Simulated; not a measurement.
Single-point calculation, with input and output: La₂NiO₄

- system: La₂NiO₄ (I4/mmm, 7 atoms in the cell)
- method: DFT PBE+U, scalar-relativistic, plane waves, PAW, Ueff = 3 eV on Ni d, spin-polarised

The structure derives from an entry of the Crystallography Open Database. Figures and captions count atoms from 1; the log counts them from 0 in places.

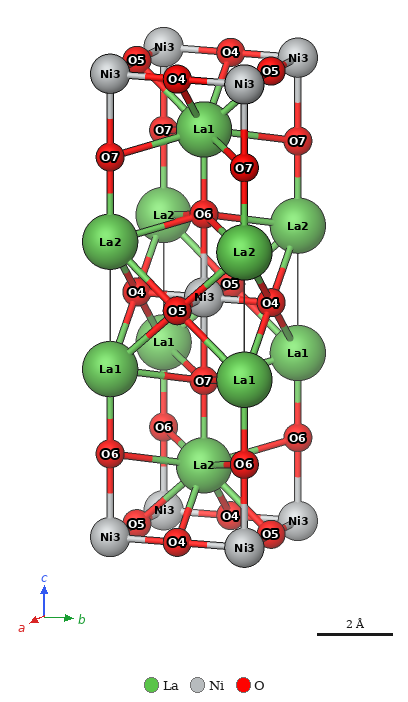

*The input geometry (ball-and-stick view of the cell 2 times as large as that of the calculation, set on its symmetry axes, seen slightly off an axis; atoms are numbered from 1 in the order of the input). An atom can appear more than once, as a periodic image.*

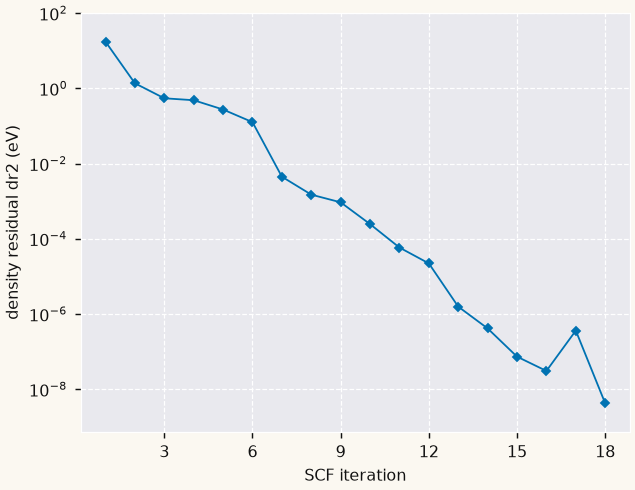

*Convergence of the self-consistent field: density residual dr2 against the SCF iteration.*

The residual comes down, with one marked jump up, by a factor of about 10, at step 17.

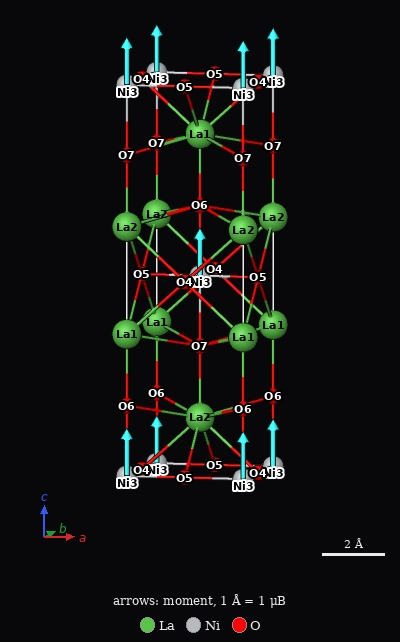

*Magnetic moments of the sites as teal arrows (ball-and-stick view of the cell 2 times as large as that of the calculation, set on its symmetry axes, seen slightly off an axis; atoms are numbered from 1 in the order of the input); small moments hardly show. The run is collinear, so the axis drawn is arbitrary.*

Site moments: Ni3 (1.58 μB); O4, O5 (0.09 μB); O6, O7 (0.06 μB). They are counted near the atoms and needn't add up to the moment of the cell.

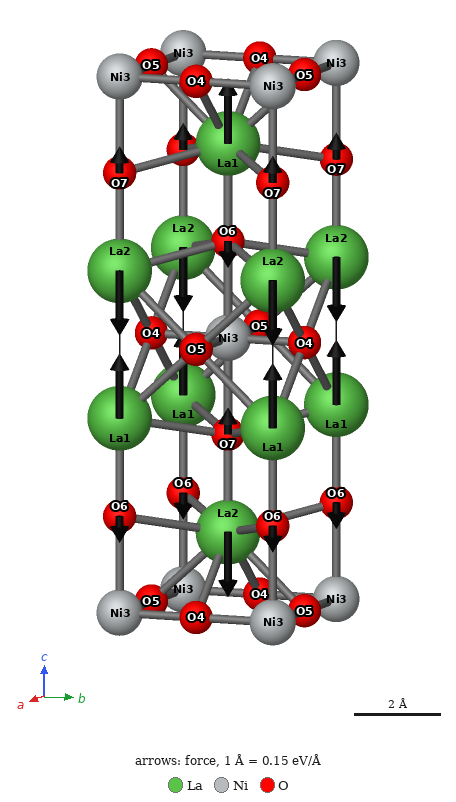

*Forces on the atoms as black arrows (ball-and-stick view of the cell 2 times as large as that of the calculation, set on its symmetry axes, seen slightly off an axis; atoms are numbered from 1 in the order of the input).*

The largest act on La1, La2 (0.23 eV/Å); O6, O7 (0.10 eV/Å). The geometry is not a stationary point of this energy.

The input that produced these results follows, with the program's output.

The input
```yaml
crystal:
  lattice:
    - [-1.94443832, 1.94443832, 6.3625674]
    - [1.94443832, -1.94443832, 6.3625674]
    - [1.94443832, 1.94443832, -6.3625674]
  atoms:
    - { symbol: La, position: [0.3625, 0.3625, 0.0] }
    - { symbol: La, position: [0.6375, 0.6375, 0.0] }
    - { symbol: Ni, position: [0.0, 0.0, 0.0], spin: 2.0 }
    - { symbol: O, position: [0.5, 0.0, 0.5] }
    - { symbol: O, position: [0.0, 0.5, 0.5] }
    - { symbol: O, position: [0.1797, 0.1797, 0.0] }
    - { symbol: O, position: [0.8203, 0.8203, 0.0] }
basis:
  ecutwfc: 420
kpoints:
  mp_grid: { grid: [6, 6, 6] }
hamiltonian:
  xc: pbe
  hubbard: { sites: [{ species: Ni, l: d, u_eff: 3.0 }] }
scf:
  occupations: { method: gaussian, width: 0.1 }
  lower_state_search: "off"
output:
  forces: true
  stress: true
  eigenvalues: true
  populations: true
magnetization:
  spin_polarized: true
```

Command:
```bash
dft run input.yaml --threads 8 --pin off --max-ram 14336MiB --backend cpu --events-out ev --progress --plain --runs-dir out
```

The program's output
```
basis.fft_grid_basis auto: the FFT boxes are laid along the combinations [[1, 0, 1], [0, 1, 1], [0, 0, 1]] of the cell's own vectors, 3.889, 3.889 and 6.931 Å long. The dense box has 27×27×48 points. Along the cell's own vectors, as sized, it would have 48×48×48, 3.16 times as many. Of the 16 symmetry operations that the crystal satisfies within crystal.symmetry.tolerance (time reversal apart; of a slab, those that keep its plane) the dense box along the cell's own vectors carries 16, and the one as laid loses 12 of those. basis.fft_grid_basis: typed keeps the cell's own vectors: state it where this run's energies or levels are differenced outside the engine with another run's, or held beside a run that keeps those vectors.
La: projections on atomic orbitals take those of the free atom [Kr 4d10] 4f0 5s2 5p6 5d1 6s2, of charge +0.00 (hamiltonian.pseudopotentials.projection_atoms); the dataset's partial waves leave at most 1.9e-5 of an orbital's norm unspanned inside its sphere
Ni: projections on atomic orbitals take those of the free atom [Ne] 3s2 3p6 3d8 4s2, of charge +0.00 (hamiltonian.pseudopotentials.projection_atoms); the dataset's partial waves leave at most 1.6e-6 of an orbital's norm unspanned inside its sphere
O: projections on atomic orbitals take those of the free atom [He] 2s2 2p4, of charge +0.00 (hamiltonian.pseudopotentials.projection_atoms); the dataset's partial waves leave at most 1.9e-8 of an orbital's norm unspanned inside its sphere
Engine: dft, aarch64-unknown-linux-gnu
Pseudopotentials: kind: paw
Pseudopotential: La, paw, valence charge 11, recommended cutoff 420 eV (normal), La.paw
Pseudopotential: Ni, paw, valence charge 18, recommended cutoff 420 eV (normal), Ni.paw
Pseudopotential: O, paw, valence charge 6, recommended cutoff 420 eV (normal), O.paw
Functional definition: PBE
  parameter kappa = 0.804
  parameter beta = 0.06672455060314922
  exchange = pbe_x(kappa = kappa, mu = beta*pi^2/3)
  correlation = pbe_c(beta = beta)
Crystal: 7 atoms, lattice volume = 96.223 Å³
Basis set: ecut = 420 eV, 1921 PW (Γ), FFT grids on a1+a3, a2+a3, a3, exchange–correlation on 54×54×96 points (8 copies of the dense FFT grid, shifted against one another)
Bands: 40, of which v1, the nominal top of the filled ones, is band 32 counted from 1 (31 counted from 0)
Symmetry: 16 space group operations
Space group: I4/mmm (ITA 139), of the structure as read, at distance tolerance 4.6e-5 Å
Magnetic group: BNS 139.531 (UNI 1191), of the structure as read, at distance tolerance 4.6e-5 Å
k-points: 30 of 216
Non-local potential: La, projectors of the file, l = 0: 3, l = 1: 2, l = 2: 2, l = 3: 3
Non-local potential: Ni, projectors of the file, l = 0: 3, l = 1: 2, l = 2: 3, l = 3: 1
Non-local potential: O, projectors of the file, l = 0: 2, l = 1: 2, l = 2: 1
PAW form: soft (Blöchl's): semilocal exchange-correlation on the pseudo side does not see the compensation charge
PAW one-centre angular grid: La, 590 points (default); XC on 64 Gauss nodes
PAW one-centre angular grid: Ni, 590 points (default); XC on 64 Gauss nodes
PAW one-centre angular grid: O, 110 points (default); XC on 64 Gauss nodes
Initial density: superposition of atomic densities (chi_scale 0.1, normalization cell, long waves kept (reshape's long-wave potential 0.06 eV rms))
Starting moments: Σ|m| = 2 μB on 1 of 7 sites
Initial wavefunctions: pseudopotential atomic-orbital guess
Functional: x = pbe(κ = 0.804, μ = 0.2195149727645171), c = pbe(β = 0.06672455060314922)
SCF iter   1: F=—  HF=-20617.704075 eV  |F-HF|=—  |Δ(HF+E_count)|=         —  Δρ=1.36e-1 (↑4.21e-2 ↓1.36e-1)  dr2=1.75e1  dr2_m=3.50e0  M=0.851 μB ∫|m|=0.870 μB  β_m=0.30  ethr=3.10e-3  ⟨swp⟩=4.1  Hψ=8145  notcnv=0
preconditioner: auto → Kerker (q_TF=auto, 2.549 Å⁻¹)  [metal: Δε(μ)=0.025 eV  Ē_g=10.139 eV  σ=0.100 eV  W_gap=0.14  n_scr=32 (ndim 8)  ℏωp=27.3 eV  f_vac=0.000  D(μ)=2.54/eV (n_scr^D=12)]
spin=Collinear: Kerker preconditioning applied to the charge; magnetization (m = ρ↑ − ρ↓) channel mixes plain (no charge-response kernel on spin).
SCF iter   2: F=—  HF=-20616.058676 eV  |F-HF|=—  |Δ(HF+E_count)|=    1.65e0  Δρ=4.05e-2 (↑4.05e-2 ↓3.22e-2)  dr2=1.37e0  dr2_m=5.97e-1  M=1.525 μB ∫|m|=1.638 μB  β_m=0.30  ethr=3.10e-3  ⟨swp⟩=3.7  Hψ=5716  notcnv=0  defer=123
Mixer restart at iter 2: flushing history
spin-set hold released at iteration 2 (the charge has settled, or the pull on large starting moments outlasts its swing): the magnetisation degrees of freedom join the quasi-Newton model from the next iteration; the mixer history was flushed
SCF iter   3: F=—  HF=-20616.284449 eV  |F-HF|=—  |Δ(HF+E_count)|=   2.26e-1  Δρ=3.24e-2 (↑2.03e-2 ↓3.24e-2)  dr2=5.47e-1  dr2_m=4.44e-1  M=1.503 μB ∫|m|=1.550 μB  β_m=0.49  ethr=2.14e-3  ⟨swp⟩=3.3  Hψ=4869  notcnv=0  defer=123
SCF iter   4: F=—  HF=-20616.685232 eV  |F-HF|=—  |Δ(HF+E_count)|=   4.01e-1  Δρ=2.00e-2 (↑1.10e-2 ↓2.00e-2)  dr2=4.86e-1  dr2_m=5.75e-2  M=1.757 μB ∫|m|=1.801 μB  β_m=0.54  ethr=8.54e-4  ⟨swp⟩=3.2  Hψ=3644  notcnv=0  defer=120
SCF iter   5: F=—  HF=-20616.870588 eV  |F-HF|=—  |Δ(HF+E_count)|=   1.85e-1  Δρ=2.19e-2 (↑8.30e-3 ↓2.19e-2)  dr2=2.75e-1  dr2_m=1.64e-1  M=1.952 μB ∫|m|=1.992 μB  β_m=0.77  ethr=7.60e-4  ⟨swp⟩=3.4  Hψ=4404  notcnv=0  defer=118
SCF iter   6: F=—  HF=-20616.939295 eV  |F-HF|=—  |Δ(HF+E_count)|=   6.87e-2  Δρ=7.17e-3 (↑5.31e-3 ↓7.17e-3)  dr2=1.27e-1  dr2_m=2.01e-3  M=1.973 μB ∫|m|=2.024 μB  β_m=0.68  ethr=4.30e-4  ⟨swp⟩=3.1  Hψ=3803  notcnv=0  defer=129
SCF iter   7: F=—  HF=-20616.913052 eV  |F-HF|=—  |Δ(HF+E_count)|=   2.62e-2  Δρ=4.04e-3 (↑2.75e-3 ↓4.04e-3)  dr2=4.50e-3  dr2_m=8.67e-3  M=1.975 μB ∫|m|=2.026 μB  β_m=0.77  ethr=1.99e-4  ⟨swp⟩=2.5  Hψ=4349  notcnv=0  defer=131
SCF iter   8: F=—  HF=-20616.917245 eV  |F-HF|=—  |Δ(HF+E_count)|=   4.19e-3  Δρ=7.98e-4 (↑5.91e-4 ↓7.98e-4)  dr2=1.50e-3  dr2_m=1.12e-4  M=1.973 μB ∫|m|=2.022 μB  β_m=0.88  ethr=7.02e-6  ⟨swp⟩=2.0  Hψ=3596  notcnv=0  defer=138
SCF iter   9: F=—  HF=-20616.917766 eV  |F-HF|=—  |Δ(HF+E_count)|=   5.21e-4  Δρ=9.87e-4 (↑9.87e-4 ↓6.59e-4)  dr2=9.37e-4  dr2_m=4.39e-4  M=1.973 μB ∫|m|=2.022 μB  β_m=0.76  ethr=2.34e-6  ⟨swp⟩=2.0  Hψ=3855  notcnv=0  defer=138
SCF iter  10: F=—  HF=-20616.917815 eV  |F-HF|=—  |Δ(HF+E_count)|=   4.91e-5  Δρ=3.83e-4 (↑3.83e-4 ↓1.55e-4)  dr2=2.47e-4  dr2_m=4.19e-5  M=1.974 μB ∫|m|=2.022 μB  β_m=0.88  ethr=1.46e-6  ⟨swp⟩=2.0  Hψ=3520  notcnv=0  defer=138
SCF iter  11: F=—  HF=-20616.917831 eV  |F-HF|=—  |Δ(HF+E_count)|=   1.65e-5  Δρ=1.35e-4 (↑6.66e-5 ↓1.35e-4)  dr2=5.88e-5  dr2_m=6.30e-6  M=1.974 μB ∫|m|=2.023 μB  β_m=0.94  ethr=3.86e-7  ⟨swp⟩=2.3  Hψ=3808  notcnv=0  defer=138
SCF iter  12: F=—  HF=-20616.917828 eV  |F-HF|=—  |Δ(HF+E_count)|=   3.19e-6  Δρ=8.65e-5 (↑8.65e-5 ↓3.52e-5)  dr2=2.23e-5  dr2_m=7.39e-7  M=1.974 μB ∫|m|=2.023 μB  β_m=0.82  ethr=9.19e-8  ⟨swp⟩=2.5  Hψ=3777  notcnv=0  defer=139
SCF iter  13: F=—  HF=-20616.917823 eV  |F-HF|=—  |Δ(HF+E_count)|=   4.76e-6  Δρ=2.34e-5 (↑2.20e-5 ↓2.34e-5)  dr2=1.58e-6  dr2_m=8.23e-8  M=1.974 μB ∫|m|=2.023 μB  β_m=0.81  ethr=3.49e-8  ⟨swp⟩=2.0  Hψ=3689  notcnv=0  defer=139
SCF iter  14: F=—  HF=-20616.917823 eV  |F-HF|=—  |Δ(HF+E_count)|=   2.08e-7  Δρ=1.16e-5 (↑9.84e-6 ↓1.16e-5)  dr2=4.16e-7  dr2_m=4.77e-9  M=1.974 μB ∫|m|=2.023 μB  β_m=0.89  ethr=2.46e-9  ⟨swp⟩=2.0  Hψ=4187  notcnv=0  defer=139
iter 15 met the thresholds in force, and the SCF goes on: an eigenvalue changes by 1.50 meV, over its tolerance of 0.50 meV (output.eigenvalues, Limitations)
SCF iter  15: F=-20616.917823 eV  HF=-20616.917823 eV  |F-HF|=6.43e-8  |Δ(HF+E_count)|=   1.95e-8  Δρ=5.36e-6 (↑4.54e-6 ↓5.36e-6)  dr2=7.39e-8  dr2_m=7.83e-10  M=1.974 μB ∫|m|=2.023 μB  β_m=0.82  ethr=1.56e-10  ⟨swp⟩=15.0  Hψ=13224  notcnv=0
iter 16 met the thresholds in force, and the SCF goes on: an eigenvalue changes by 0.61 meV, over its tolerance of 0.50 meV (output.eigenvalues, Limitations)
SCF iter  16: F=-20616.917823 eV  HF=-20616.917823 eV  |F-HF|=2.53e-8  |Δ(HF+E_count)|=   3.52e-9  Δρ=3.90e-6 (↑2.65e-6 ↓3.90e-6)  dr2=3.08e-8  dr2_m=5.87e-10  M=1.974 μB ∫|m|=2.023 μB  β_m=1.00  ethr=1.16e-10  ⟨swp⟩=3.0  Hψ=8921  notcnv=0
Mixer restart at iter 16: flushing history
SCF iter  17: F=-20616.917823 eV  HF=-20616.917823 eV  |F-HF|=3.55e-7  |Δ(HF+E_count)|=   7.29e-8  Δρ=1.22e-5 (↑9.23e-6 ↓1.22e-5)  dr2=3.64e-7  dr2_m=3.82e-9  M=1.974 μB ∫|m|=2.023 μB  β_m=1.00  ethr=4.81e-11  ⟨swp⟩=3.0  Hψ=4528  notcnv=0  κ⁻¹=1.0e0(r=1)
SCF iter  18: F=-20616.917823 eV  HF=-20616.917823 eV  |F-HF|=3.87e-9  |Δ(HF+E_count)|=   7.54e-8  Δρ=1.08e-6 (↑7.74e-7 ↓1.08e-6)  dr2=4.25e-9  dr2_m=8.09e-11  M=1.974 μB ∫|m|=2.023 μB  ethr=4.81e-11  ⟨swp⟩=2.2  Hψ=8786  notcnv=0
SCF 1 converged in 18 iterations: F = -20616.917823 eV  dr2 = 4.25e-9
  greatest PAW one-centre occupation: 1.002 electrons in one spin orbital (limit 2), on the Ni atom at site 2 (counted from 0), in its partial waves of l = 1
SCF converged after 18 iterations
an eigenvalue changed by more than its tolerance at an iteration that met the thresholds in force, so the SCF went on 2 times, its first undamped step at iteration 16: the last check found none over its tolerance
Magnetization: 1.9735 μB (32.9868 up, 31.0132 down)
Absolute magnetization: 2.0229 μB (∫|ρ↑−ρ↓|, with the PAW one-centre terms)
Spin contamination: 0.0069 ħ² per cell (⟨S²⟩ above its minimum at these occupations)
Per-site moments (μB) at R_I (Å): [(0.0031182007302115893, 0.9595387895939999), (0.0031182007302117663, 0.9595387895940002), (1.5812096072836648, 0.8020808070000001), (0.08634207720468952, 0.8020808070000001), (0.08634207720468992, 0.8020808070000001), (0.06233518697047331, 0.9432665234685), (0.06233518697047384, 0.9432665234685)]
Free energy (F): -20616.917823 eV
Harris-Foulkes:  -20616.917823 eV  (|F-HF|=3.87e-9)
Internal energy: -20616.917331 eV  (E = F + TS)
E sigma→0 (E₀):  -20616.917577 eV
Entropy (-TS):   -0.000492 eV (-0.070 meV/atom)
Fermi energy:    13.812080 eV
--- Per-component energies (eV) ---
  E_band       = -342.862387
  E_kinetic    = 1360.242702
  E_local      = -7260.104855  (includes V_loc(G=0)·N_el)
  E_nonlocal   = 1025.513642
  E_hartree    = 3060.088868
  E_xc         = -659.291883
  E_vxc        = -781.969105  (∫ρ·V_xc dr)
  E_hubbard    = 0.605577  (on-site DFT+U / exact-exchange correction)
  E_vhub       = -11.236951  (the Hubbard potential's part of the band-sum identity)
  E_paw        = -13096.067064  (= ΣΔE_a)
  E_vpaw       = -795.501794  (= ΣTr[D̂ρ^β])
  E_aug_tail   = 0.010202  (compensation charges beyond the density's cutoff)
  E_ewald      = -5047.914519
  E_smearing   = -0.000492  (= −TS)
  E_closure    = -0.000000  (closes the sum)
  Σ components = -20616.917823   (vs F -20616.917823, Δ=0.00e0)
--- Forces (eV/Å), atoms counted from 1 ---
  atom   1  La     0.00000000    -0.00000000     0.23182192
  atom   2  La     0.00000000    -0.00000000    -0.23182192
  atom   3  Ni    -0.00000000     0.00000000     0.00000000
  atom   4  O      0.00000000     0.00000000    -0.00000000
  atom   5  O      0.00000000     0.00000000    -0.00000000
  atom   6  O      0.00000000    -0.00000000    -0.09509436
  atom   7  O     -0.00000000    -0.00000000     0.09509436
  max |Σ_I F_I| component: 5.55e-17 eV/Å
--- Stress (GPa, compression-positive) ---
        1.340871       0.000000       0.000000
        0.000000       1.340871       0.000000
        0.000000       0.000000      -1.995096
  P = ⅓ Tr σ = 0.2289 GPa (2.289 kbar)
--- Band table (eV; the first three rows and the last of 60) ---
  k-point 0 ↑: bands = ["-91.8713", "-52.3552", "-52.2016", "-52.2016", "-19.2641", "-19.0729", "-6.7728", "-5.3027", "-5.0776", "-5.0155", "-2.7297", "-2.7297", "-2.6868", "-2.6868", "-2.0900", "-1.5074", "7.3309", "7.6330", "7.6330", "8.0074", "8.6300", "8.6300", "8.7524", "8.9037", "8.9100", "9.8602", "9.8602", "9.8710", "9.8829", "9.8829", "10.6475", "10.6475", "10.9630", "14.2650", "15.0846", "15.1734", "15.6075", "15.6379", "15.6836", "15.6836"]
  k-point 1 ↑: bands = ["-91.8713", "-52.3552", "-52.2016", "-52.2016", "-19.2222", "-19.0598", "-6.5386", "-5.5365", "-5.3144", "-5.2357", "-2.8993", "-2.6021", "-2.5302", "-2.3950", "-1.9652", "-1.7345", "6.8738", "6.9190", "7.2597", "7.5773", "8.1485", "8.2401", "8.9524", "9.3082", "9.4896", "9.5228", "9.7641", "9.8445", "10.1224", "10.3046", "10.5387", "10.9931", "11.3927", "14.7054", "15.1948", "15.4806", "15.6089", "15.6910", "15.7109", "15.7588"]
  k-point 2 ↑: bands = ["-91.8713", "-52.3551", "-52.2018", "-52.2018", "-19.1402", "-19.0351", "-6.0857", "-5.6974", "-5.5740", "-5.3311", "-3.2169", "-2.7819", "-2.4213", "-2.3192", "-2.2095", "-1.8830", "5.7194", "6.0678", "6.8613", "7.5707", "7.7744", "7.8295", "9.1986", "9.2077", "9.2951", "10.0203", "10.0459", "10.4011", "10.5386", "10.6631", "10.9010", "11.3631", "12.9915", "15.3086", "15.3753", "15.5433", "15.5731", "15.6385", "15.6565", "15.7126"]
  k-point 29 ↓: bands = ["-89.7734", "-50.3171", "-50.1536", "-50.1536", "-19.1690", "-19.1656", "-6.5931", "-5.4115", "-4.7563", "-4.5761", "-2.8704", "-2.8704", "-2.5336", "-2.5336", "-1.9421", "-1.8516", "7.7583", "7.7583", "8.5843", "9.0262", "9.3594", "9.3594", "9.4187", "9.4347", "9.4347", "9.6852", "10.0528", "10.6755", "10.6755", "10.8372", "10.8372", "13.5853", "14.1127", "14.1392", "14.9974", "15.4145", "15.6230", "15.6427", "15.7049", "15.7049"]
Occupation matrices written to [file]
--- Löwdin populations: 7 sites ---
  site symbol       q [e]    m [muB]
     0     La     10.1187    -0.0009
     1     La     10.1187    -0.0009
     2     Ni     16.7563     1.5877
     3      O      6.7386     0.1241
     4      O      6.7386     0.1241
     5      O      6.6598     0.0679
     6      O      6.6598     0.0679
  spilling = 0.003274 (of n_electrons = 64.000000)
```

File populations.tsv
```
# site	symbol	l	j	q_up	q_dn
# orbitals = lowdin
# n_electrons = 64.000000
# spilling = 0.003274
# projection_atom_La: [Kr 4d10] 4f0 5s2 5p6 5d1 6s2
# projection_atom_Ni: [Ne] 3s2 3p6 3d8 4s2
# projection_atom_O: [He] 2s2 2p4
0	La	0_5S	-	0.959975	0.959698
0	La	0_6S	-	0.176302	0.177493
0	La	1_5P	-	2.970516	2.969212
0	La	2_5D	-	0.806974	0.810374
0	La	3_4F	-	0.145115	0.143048
1	La	0_5S	-	0.959975	0.959698
1	La	0_6S	-	0.176302	0.177493
1	La	1_5P	-	2.970516	2.969212
1	La	2_5D	-	0.806974	0.810374
1	La	3_4F	-	0.145115	0.143048
2	Ni	0_3S	-	0.995229	0.995321
2	Ni	0_4S	-	0.225304	0.208229
2	Ni	1_3P	-	2.997723	2.997253
2	Ni	2_3D	-	4.953720	3.383511
3	O	0_2S	-	0.880232	0.860585
3	O	1_2P	-	2.551137	2.446641
4	O	0_2S	-	0.880232	0.860585
4	O	1_2P	-	2.551137	2.446641
5	O	0_2S	-	0.879485	0.873032
5	O	1_2P	-	2.484370	2.422884
6	O	0_2S	-	0.879485	0.873032
6	O	1_2P	-	2.484370	2.422884
```

Key numbers

```tsv
quantity	value
outcome	converged
space group (tolerance 0.01 Å)	I4/mmm (139)
electrons treated	64
free energy	−20616.9178 eV
Fermi energy	13.812 eV
gap on the k-point mesh	none (metallic)
net moment of the cell	1.97 μB
integrated absolute moment	2.02 μB
pressure	0.23 GPa
largest force (length of the vector)	0.232 eV/Å
hardware	8 threads of Arm Neoverse V2, 24 GiB of memory available, shared host
wall time	6.8 s (CPU time 46 s)
peak memory	0.8 GiB
```

The electronic state found may not be the lowest one.
